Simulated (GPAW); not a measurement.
# Na₂S: electron bands

Na₂S, cubic, space group Fm3̄m (No. 225), with a = 6.547 Å. The plot shows bands taken from a PBE calculation by GPAW (a plane-wave cutoff of 420 eV and 8 × 8 × 8 k-points). Zero is the top of the valence band.

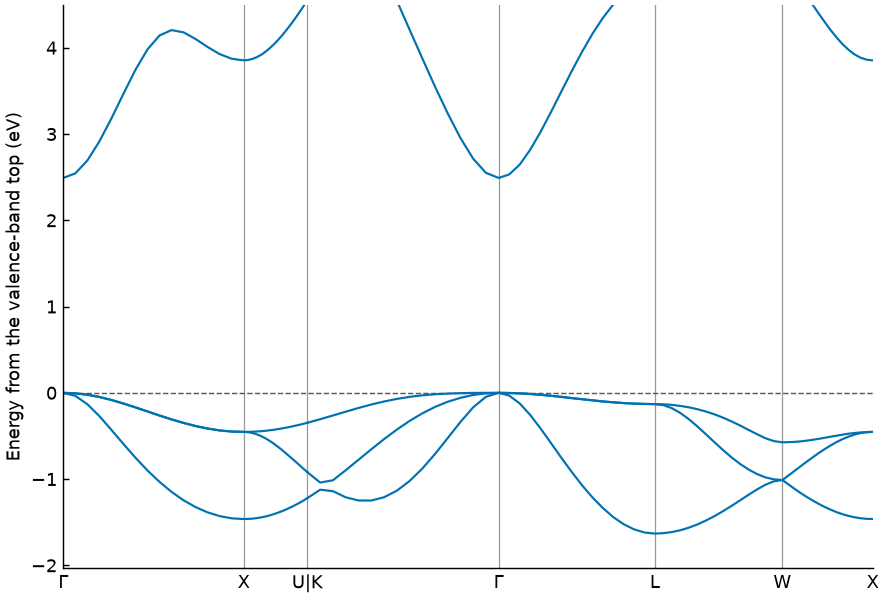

**Where on the path does the valence band peak?** At Γ.

**Where does the lowest empty state lie?** At Γ.

**Is the gap on this path direct, and how large is it?** Direct, 2.49 eV.

PBE as a rule gives too small a gap, so the measured one is probably larger.

Measured cost: 45 s on 2 MPI ranks of Arm Neoverse V1, shared host (GPAW, SCF and bands, PBE, Na2S, 3 atoms, k-mesh 8×8×8, cutoff 420 eV, dense mesh 10×10×10).
